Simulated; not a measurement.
# The crystal structure of GeSe

GeSe (space group R3m, No. 160); a = 3.919 Å and c = 9.873 Å. Cell and atoms were relaxed with PBEsol.

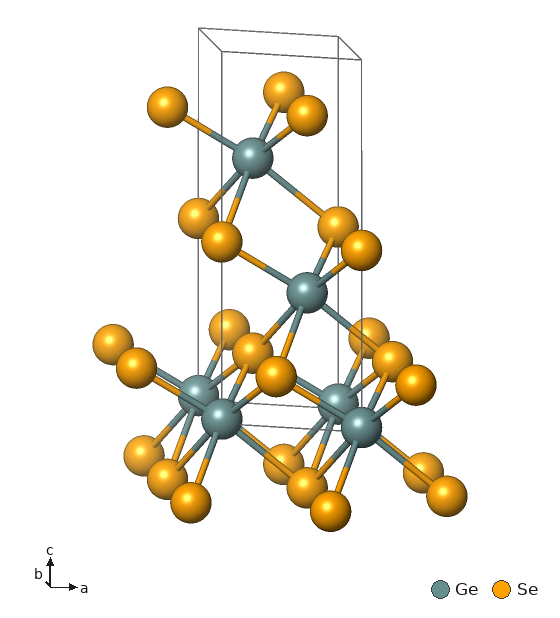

Thin lines mark the conventional cell. Atoms beyond the cell are drawn where they complete the neighbours of those inside.

Around each Ge lie six Se, at the corners of a distorted octahedron, three at 2.67 Å and three at 2.94 Å. The GeSe₆ octahedra share edges and corners with one another. Each Se is bound to six Ge. The bonds link all atoms into one three-dimensional net.

The conventional cell holds 3 formula units in 131.3 Å³, which makes a density of 5.75 g/cm³. The run says nothing on whether this crystal structure is the stable one.

The run (cell relaxation, PBEsol, GeSe, 2 atoms, k-mesh 12×12×12, cutoff 420 eV) took 6.2 s on 4 threads of Intel Xeon 6975P-C (Granite Rapids), shared host.
